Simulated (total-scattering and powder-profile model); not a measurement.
# Small-angle scattering by a nanoparticle of Li₂Si₂O₅

A sphere 3 nm across, with 1254 atoms, was cut from crystalline Li₂Si₂O₅, and its scattering of X-rays was summed over all pairs of atoms. It lies in vacuum.

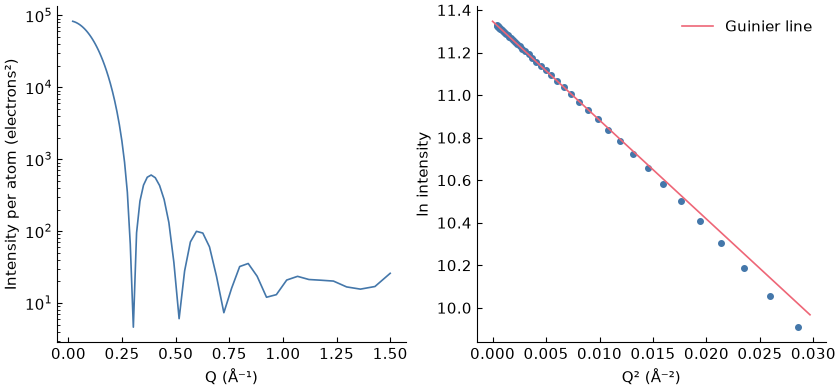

At small Q the intensity follows exp(−Q²R_g²/3). The slope of ln I against Q² is −46.5 Å², so R_g = √(3 × 46.5) = 11.8 Å; the atoms' positions give 11.6 Å. For a smooth sphere R_g = √(3/5) R, 11.6 Å for the radius of 15 Å. The first minimum, at 0.30 Å⁻¹, tells the size too: a sphere has it where QR = 4.49, so R = 14.9 Å.

Values given without a source come from calculations.
